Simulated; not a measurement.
# Phonons of GaP, coloured by their Grüneisen parameters

GaP (space group F4̄3m, No. 216); a = 5.391 Å. Phonons computed with LDA from force constants that density-functional perturbation theory gave on 4 × 4 × 4 wavevectors.

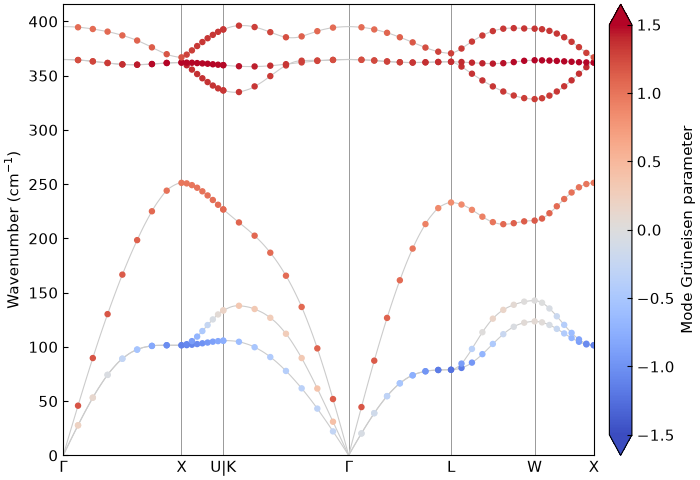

The Grüneisen parameter of a mode, −d ln ω / d ln V, tells how its frequency responds to a change of volume; here it comes from phonons at 98.5 and 101.5 % of the volume. Apart from Γ itself it runs on this path from −1.24 (at L, 78.9 cm⁻¹) to 1.50 (at X, 362 cm⁻¹). 25 % of the points are negative: these modes stiffen as the crystal expands, and where they dominate, at low temperature, they can make it contract on heating.

Run time: 46 s on 4 threads of Intel Xeon Platinum 8488C (Sapphire Rapids), shared host (DFPT phonons, LDA, GaP, 2 atoms, k-mesh 8×8×8, cutoff 420 eV, q-mesh 4×4×4).
